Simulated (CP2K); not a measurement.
# SiH3Cl (chlorosilane) at wB97X/aug-cc-pVDZ

Aim: the energy change on altering one bond length of SiH3Cl (chlorosilane) at wB97X/aug-cc-pVDZ, from 2 runs. 

Program for the calculation: CP2K 2026.2.

1 further run of the same task is left out (set aside as unsound or not needed).

**Measured values to compare with.**

From NIST CCCBDB, for the gas: dipole moment 1.31 D.

The results are compared with them further down.

**1. The structure to begin with**

SiH3Cl has 5 atoms, charge 0, and is taken as a singlet. SMILES: `[SiH3]Cl`. The shape is that of a PBE0-D4/def2-TZVP optimisation.

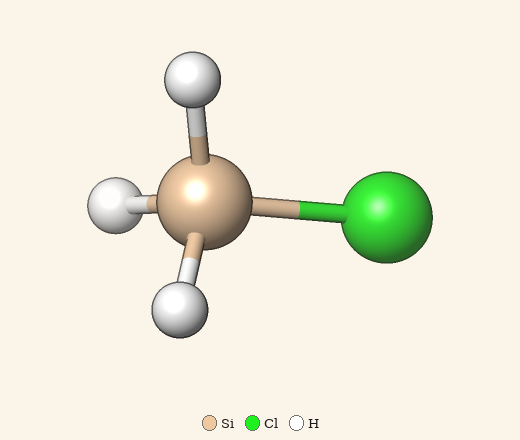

The structure, seen from a chosen angle (silicon light orange, chlorine green, hydrogen white).

**2. A single-point energy at wB97X/aug-cc-pVDZ**

File gas.inp:

```
&GLOBAL
 PROJECT gas
 RUN_TYPE ENERGY
 PRINT_LEVEL MEDIUM
&END GLOBAL

&FORCE_EVAL
 METHOD QUICKSTEP
 &DFT
  BASIS_SET_FILE_NAME ./aug_cc_pvdz.basis
  POTENTIAL_FILE_NAME POTENTIAL
  &QS
   METHOD GAPW
   EPS_DEFAULT 1.0E-10
  &END QS
  &MGRID
   CUTOFF 280
   REL_CUTOFF 50
   NGRIDS 4
  &END MGRID
  &POISSON
   PERIODIC NONE
   POISSON_SOLVER MULTIPOLE
  &END POISSON
  &SCF
   SCF_GUESS ATOMIC
   EPS_SCF 1.0E-07
   MAX_SCF 80
   ADDED_MOS 3
   &DIAGONALIZATION
    ALGORITHM STANDARD
   &END DIAGONALIZATION
   &MIXING
    METHOD DIRECT_P_MIXING
    ALPHA 0.4
   &END MIXING
  &END SCF
  &XC
   &XC_FUNCTIONAL
    &HYB_GGA_XC_WB97X
    &END HYB_GGA_XC_WB97X
   &END XC_FUNCTIONAL
   &HF
    FRACTION 1.0
    &SCREENING
     EPS_SCHWARZ 1.0E-10
    &END SCREENING
    &INTERACTION_POTENTIAL
     POTENTIAL_TYPE MIX_CL
     SCALE_COULOMB 0.157706
     SCALE_LONGRANGE 0.842294
     OMEGA 0.3
    &END INTERACTION_POTENTIAL
    &MEMORY
     MAX_MEMORY 1050
    &END MEMORY
   &END HF
  &END XC
  &PRINT
   &MOMENTS
    PERIODIC F
    REFERENCE COM
    MAX_MOMENT 1
   &END MOMENTS
   &MO ON
    ENERGIES T
    OCCUPATION_NUMBERS T
    NDIGITS 6
    &EACH
     QS_SCF 0
    &END EACH
    ADD_LAST NUMERIC
   &END MO
   &LOWDIN ON
   &END LOWDIN
   &HIRSHFELD OFF
   &END HIRSHFELD
  &END PRINT
 &END DFT
 &SUBSYS
  &CELL
   ABC 11.4 10.7 11
   PERIODIC NONE
  &END CELL
  &COORD
   UNIT bohr
   Si    -0.2116493     0.0351489    -0.0583925
   Cl     3.4738835    -0.9703744     0.6234206
   H     -1.7969406    -0.9227533     2.0392035
   H     -1.0104366    -1.1068126    -2.4848009
   H     -0.3605597     2.8258964    -0.1978543
  &END COORD
  &TOPOLOGY
   &CENTER_COORDINATES
   &END CENTER_COORDINATES
  &END TOPOLOGY
  &KIND Si
   BASIS_SET aug-cc-pVDZ
   POTENTIAL ALL
   LEBEDEV_GRID 194
   RADIAL_GRID 100
  &END KIND
  &KIND Cl
   BASIS_SET aug-cc-pVDZ
   POTENTIAL ALL
   LEBEDEV_GRID 194
   RADIAL_GRID 100
  &END KIND
  &KIND H
   BASIS_SET aug-cc-pVDZ
   POTENTIAL ALL
   LEBEDEV_GRID 194
   RADIAL_GRID 100
  &END KIND
 &END SUBSYS
&END FORCE_EVAL
```

Started as:

```
$ OMP_NUM_THREADS=1 cp2k.psmp -i gas.inp -o gas.out
```

Output:

```text
CP2K| version string:                                       CP2K version 2026.2
[...]
 GLOBAL| Method name                                                        CP2K
[...]
 GLOBAL| Run type                                                         ENERGY
[...]
 DFT| Spin restricted Kohn-Sham (RKS) calculation                            RKS
 DFT| Multiplicity                                                             1
[...]
 DFT| Charge                                                                   0
[...]
 FUNCTIONAL| HYB_GGA_XC_WB97X:
[...]
 QS| Method:                                                                GAPW
[...]
 QS| Density cutoff [a.u.]:                                                140.0
[...]
 QS| Relative density cutoff [a.u.]:                                        25.0
[...]
                             - Atoms:                                          5
[...]
                             - Spherical basis functions:                     81
[...]
 Number of electrons:                                                         34
[...]
     1 P_Mix/Diag. 0.40E+00    8.4     1.01622583      -751.6263873553 -7.52E+02
[...]
    16 DIIS/Diag.  0.13E-07    1.4     0.00000002      -751.5257361645 -9.09E-13
  *** SCF run converged in    16 steps ***
[...]
  Overlap energy of the core charge distribution:               0.00000011267289
  Self energy of the core charge distribution:               -328.73425551804496
  Core Hamiltonian energy:                                   -426.03319679745118
  Hartree energy:                                              79.64287036340684
  Exchange-correlation energy:                                 -5.20111769933166
  Hartree-Fock Exchange energy:                               -12.29072821575028
[...]
                     Mulliken Population Analysis
 #  Atom  Element  Kind  Atomic population                           Net charge
       1     Si       1         14.275211                             -0.275211
       2     Cl       2         17.354074                             -0.354074
       3     H        3          0.790911                              0.209089
       4     H        3          0.790645                              0.209355
       5     H        3          0.789160                              0.210840
 # Total charge                             34.000000                  0.000000
[...]
  Dipole moment [Debye]
    X= -0.1411959E+01 Y=  0.3915784E+00 Z= -0.2636390E+00  Total=      1.4887804
 ENERGY| Total FORCE_EVAL ( QS ) energy [hartree]           -751.525736164463524
[...]
```

It took 31 s on 1 thread of Arm Neoverse V1, shared host; peak memory 0.75 GiB.

**3. The distorted shape at the same level**

File molecule.inp:

```
&global
  project molecule
  run_type ENERGY
  print_level MEDIUM
&end global

&force_eval
  method Quickstep
  &dft
    basis_set_file_name ./aug_cc_pvdz.basis
    potential_file_name POTENTIAL
    charge 0
    multiplicity 1
    &qs
      method GAPW
      eps_default 1.0E-10
    &end qs
    &mgrid
      cutoff 280
      rel_cutoff 50
      ngrids 4
    &end mgrid
    &poisson
      periodic NONE
      poisson_solver MULTIPOLE
    &end poisson
    &scf
      scf_guess ATOMIC
      eps_scf 1.0E-07
      max_scf 150
      added_mos 10
      &diagonalization
        algorithm STANDARD
      &end diagonalization
      &mixing
        method DIRECT_P_MIXING
        alpha 0.4
      &end mixing
    &end scf
    &xc
      &xc_functional
        &hyb_gga_xc_wb97x
        &end hyb_gga_xc_wb97x
      &end xc_functional
      &hf
        fraction 1.0
        &screening
          eps_schwarz 1.0E-10
          screen_on_initial_p F
        &end screening
        &interaction_potential
          potential_type MIX_CL
          scale_coulomb 0.157706
          scale_longrange 0.842294
          omega 0.3
        &end interaction_potential
        &memory
          max_memory 1050
        &end memory
      &end hf
    &end xc
    &print
      &moments
        periodic F
        reference COM
        max_moment 1
      &end moments
      &mo ON
        energies T
        occupation_numbers T
        ndigits 6
        &each
          qs_scf 0
        &end each
        add_last NUMERIC
      &end mo
      &lowdin ON
      &end lowdin
      &hirshfeld OFF
      &end hirshfeld
    &end print
  &end dft
  &subsys
    &cell
      abc [angstrom] 11.4 12.5 11
      periodic NONE
    &end cell
    &coord
      Si    -0.017442    -1.753530     0.057658
      Cl     1.932858    -2.285630     0.418458
      H     -0.856342    -2.260430     1.167658
      H     -0.440142    -2.357830    -1.226342
      H     -0.190800     1.495400    -0.104700
    &end coord
    &topology
      &center_coordinates
      &end center_coordinates
    &end topology
    &kind Si
      basis_set aug-cc-pVDZ
      potential ALL
      lebedev_grid 194
      radial_grid 100
    &end kind
    &kind Cl
      basis_set aug-cc-pVDZ
      potential ALL
      lebedev_grid 194
      radial_grid 100
    &end kind
    &kind H
      basis_set aug-cc-pVDZ
      potential ALL
      lebedev_grid 194
      radial_grid 100
    &end kind
  &end subsys
&end force_eval
```

Started as:

```
$ OMP_NUM_THREADS=1 cp2k.psmp -i molecule.inp > molecule.out 2>&1
```

Output, shortened:

```text
CP2K| version string:                                       CP2K version 2026.2
[...]
 GLOBAL| Method name                                                        CP2K
[...]
 GLOBAL| Run type                                                         ENERGY
[...]
 DFT| Spin restricted Kohn-Sham (RKS) calculation                            RKS
 DFT| Multiplicity                                                             1
[...]
 DFT| Charge                                                                   0
[...]
 FUNCTIONAL| HYB_GGA_XC_WB97X:
[...]
 QS| Method:                                                                GAPW
[...]
 QS| Density cutoff [a.u.]:                                                140.0
[...]
 QS| Relative density cutoff [a.u.]:                                        25.0
[...]
                             - Atoms:                                          5
[...]
                             - Spherical basis functions:                     81
[...]
 Number of electrons:                                                         34
[...]
     1 P_Mix/Diag. 0.40E+00    8.5     0.97103185      -751.3662284525 -7.51E+02
[...]
    17 DIIS/Diag.  0.47E-07    1.6     0.00000007      -751.3452547823 -5.68E-13
  *** SCF run converged in    17 steps ***
[...]
  Overlap energy of the core charge distribution:               0.00000007735344
  Self energy of the core charge distribution:               -328.73425551804496
  Core Hamiltonian energy:                                   -426.32477230927100
  Hartree energy:                                              79.94970658964901
  Exchange-correlation energy:                                 -5.07102514314666
  Hartree-Fock Exchange energy:                               -12.20932878664870
[...]
                     Mulliken Population Analysis
 #  Atom  Element  Kind  Atomic population                           Net charge
       1     Si       1         14.025144                             -0.025144
       2     Cl       2         17.282000                             -0.282000
       3     H        3          0.770997                              0.229003
       4     H        3          0.770770                              0.229230
[...]
  Dipole moment [Debye]
    X= -0.7947978E+00 Y= -0.2703955E+01 Z= -0.2911001E-01  Total=      2.8184967
 ENERGY| Total FORCE_EVAL ( QS ) energy [hartree]           -751.345254782286474
[...]
```

Run time: 35 s. Hardware: 1 thread of Arm Neoverse V1, shared host; peak memory 0.85 GiB.

**4. What came out**

Level: wB97X/aug-cc-pVDZ.

| quantity | value |
| --- | --- |
| first shape: total energy | -751.52574 Eh |
| first shape: dipole moment | 1.49 D |
| first shape: HOMO energy | -11.44 eV |
| first shape: LUMO energy | 1.21 eV |
| first shape: HOMO–LUMO gap | 12.65 eV |
| distorted shape: total energy | -751.34525 Eh |
| distorted shape: dipole moment | 2.82 D |
| distorted shape: HOMO energy | -8.62 eV |
| distorted shape: LUMO energy | -2.28 eV |
| distorted shape: HOMO–LUMO gap | 6.33 eV |
| energy change with the Si1–H5 bond stretched from 1.481 to 3.258 Å | 4.911 eV |

**Reading.** With the Si1–H5 bond stretched from 1.481 to 3.258 Å the energy rises by 4.91 eV (474 kJ/mol). The first shape isn't relaxed at this level, so the change isn't measured from a minimum. A restricted reference can't describe the breaking bond well at this length. Experiment gives 1.31 D for the dipole moment (NIST CCCBDB), so the computed value is 0.18 D (14 %) too high.
